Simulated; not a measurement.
VSi20C20Cl4: single-point calculation (part 1 of 3)

System: VSi20C20Cl4 (slab, 45 atoms in the cell).
Method: DFT PBE, scalar-relativistic, plane waves, PAW, spin-polarised.

The structure derives from an entry of the Crystallography Open Database. It belongs to a series of runs on one base structure; here: the whole at its places in the relaxed adsorbed structure.

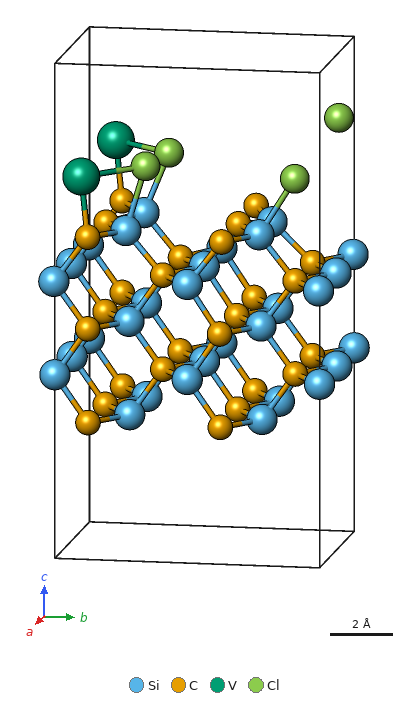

*The input geometry (ball-and-stick view of the cell of the calculation, with the vacuum cut short, seen slightly off an axis). An atom can appear more than once, as a periodic image.*

**Input file**
```yaml
crystal:
  lattice:
    - [6.1938710141, 0.0, 0.0]
    - [0.0, 8.7594563917, 0.0]
    - [0.0, 0.0, 27.3318710141]
  atoms:
    - { symbol: Si, position: [0.25, 0.75, 0.2926985861] }
    - { symbol: Si, position: [0.25, 0.25, 0.2926985861] }
    - { symbol: Si, position: [0.75, 0.75, 0.2926985861] }
    - { symbol: Si, position: [0.75, 0.25, 0.2926985861] }
    - { symbol: C, position: [0.5, 0.125, 0.2926985861] }
    - { symbol: C, position: [0.5, 0.625, 0.2926985861] }
    - { symbol: C, position: [0.0, 0.125, 0.2926985861] }
    - { symbol: C, position: [0.0, 0.625, 0.2926985861] }
    - { symbol: Si, position: [0.5, 0.5, 0.3493528763] }
    - { symbol: Si, position: [0.5, 0.0, 0.3493528763] }
    - { symbol: Si, position: [0.0, 0.5, 0.3493528763] }
    - { symbol: Si, position: [0.0, 0.0, 0.3493528763] }
    - { symbol: C, position: [0.75, 0.875, 0.3493528763] }
    - { symbol: C, position: [0.75, 0.375, 0.3493528763] }
    - { symbol: C, position: [0.25, 0.875, 0.3493528763] }
    - { symbol: C, position: [0.25, 0.375, 0.3493528763] }
    - { symbol: Si, position: [0.7500687732, 0.2471010038, 0.4060096166] }
    - { symbol: Si, position: [0.7500102745, 0.7459863653, 0.4060758548] }
    - { symbol: Si, position: [0.2502163874, 0.2479791523, 0.4060862411] }
    - { symbol: Si, position: [0.2495591955, 0.7447440477, 0.4053943345] }
    - { symbol: C, position: [-0.000709261, 0.6221194631, 0.4059733684] }
    - { symbol: C, position: [0.000276847, 0.1239137074, 0.406393751] }
    - { symbol: C, position: [0.5006202444, 0.621913813, 0.4061287771] }
    - { symbol: C, position: [0.4997125764, 0.1242429155, 0.4053052499] }
    - { symbol: Si, position: [-0.0022101306, -0.0042429498, 0.4625654733] }
    - { symbol: Si, position: [0.0003203805, 0.5003751118, 0.4647757436] }
    - { symbol: Si, position: [0.4996034154, -0.0029611507, 0.4621754207] }
    - { symbol: Si, position: [0.5010227227, 0.4990794045, 0.4647521174] }
    - { symbol: C, position: [0.2495382425, 0.3767113758, 0.4629053107] }
    - { symbol: C, position: [0.2493362983, 0.8755393167, 0.4623186478] }
    - { symbol: C, position: [0.7521591508, 0.3749592547, 0.4636238014] }
    - { symbol: C, position: [0.7489675839, 0.8748918686, 0.4623562707] }
    - { symbol: Si, position: [0.2506464818, 0.7225754403, 0.5102257075] }
    - { symbol: Si, position: [0.2527886311, 0.2391034034, 0.5158169383] }
    - { symbol: Si, position: [0.7509694642, 0.7386421299, 0.5168285965] }
    - { symbol: Si, position: [0.7419879607, 0.2344807809, 0.5156497115] }
    - { symbol: C, position: [0.4961250425, 0.1276276505, 0.51361233], spin: -0.17 }
    - { symbol: C, position: [0.5026338974, 0.6285232872, 0.5177489254] }
    - { symbol: C, position: [0.0018141236, 0.123549498, 0.5178882337] }
    - { symbol: C, position: [-0.00113464, 0.6295589653, 0.5176943734] }
    - { symbol: V, position: [0.9850069541, 0.09781686, 0.5904006261], spin: 1.54 }
    - { symbol: Cl, position: [0.7451381545, -0.1267738588, 0.5859759] }
    - { symbol: Cl, position: [0.7393557379, 0.3082641077, 0.5944130583] }
    - { symbol: Cl, position: [1.2328484702, 0.3311147602, 0.5887042481] }
    - { symbol: Cl, position: [1.2108137664, -0.0298389291, 0.6374813491] }
basis:
  ecutwfc: 420
kpoints:
  mp_grid: { grid: [3, 2, 1] }
hamiltonian:
  xc: pbe
scf:
  occupations: { method: gaussian, width: 0.05 }
output:
  forces: true
  eigenvalues: true
  populations: true
  write_density: true
  volumetric_format: npy
magnetization:
  spin_polarized: true
efield:
  axis: 3
  dipole_correction: true
  ramp_width: 0.04
```

Run on 4 threads of Intel Xeon @ 2.90GHz (Ice Lake), 32 GiB of memory available, shared host.

Run as:
```bash
dft run input.yaml --threads 4 --pin off --max-ram 10240MiB --backend cpu --events-out ev --progress --plain --runs-dir out
```

**What the program printed**
```
Engine: dft, x86_64-unknown-linux-gnu
Pseudopotentials: kind: paw
Pseudopotential: Si, paw, valence charge 4, recommended cutoff 420 eV (normal), Si.paw
Pseudopotential: C, paw, valence charge 4, recommended cutoff 420 eV (normal), C.paw
Pseudopotential: V, paw, valence charge 13, recommended cutoff 420 eV (normal), V.paw
Pseudopotential: Cl, paw, valence charge 7, recommended cutoff 420 eV (normal), Cl.paw
Functional definition: PBE
  parameter kappa = 0.804
  parameter beta = 0.06672455060314922
  exchange = pbe_x(kappa = kappa, mu = beta*pi^2/3)
  correlation = pbe_c(beta = beta)
Crystal: 45 atoms, lattice volume = 1482.889 Å³
Basis set: ecut = 420 eV, 29015 PW (Γ), exchange–correlation on 90×120×384 points (8 copies of the dense FFT grid, shifted against one another)
Bands: 147, of which v1, the nominal top of the filled ones, is band 101 counted from 1 (100 counted from 0)
Symmetry: 1 space group operations
k-points: 4 of 6 (time reversal used)
Non-local potential: Si, projectors of the file, l = 0: 2, l = 1: 2, l = 2: 2
Non-local potential: C, projectors of the file, l = 0: 2, l = 1: 2, l = 2: 1
Non-local potential: V, projectors of the file, l = 0: 3, l = 1: 2, l = 2: 3, l = 3: 1
Non-local potential: Cl, projectors of the file, l = 0: 2, l = 1: 2, l = 2: 2
PAW form: soft (Blöchl's): semilocal exchange-correlation on the pseudo side does not see the compensation charge
PAW one-centre angular grid: Si, 110 points (default); XC on 64 Gauss nodes
PAW one-centre angular grid: C, 110 points (default); XC on 64 Gauss nodes
PAW one-centre angular grid: V, 590 points (default); XC on 64 Gauss nodes
PAW one-centre angular grid: Cl, 110 points (default); XC on 64 Gauss nodes
Initial density: superposition of atomic densities (neutral atoms: chi_scale 0, normalization atom)
Starting moments: Σ|m| = 1.71 μB on 2 of 45 sites
Initial wavefunctions: pseudopotential atomic-orbital guess
Functional: x = pbe(κ = 0.804, μ = 0.2195149727645171), c = pbe(β = 0.06672455060314922)
```

Time and hardware: the PBE single point behind this (45 atoms in its input) took 93 s (wall time) on 4 threads of Intel Xeon Platinum 8375C (Ice Lake). The machine was shared, and the program was a development build.
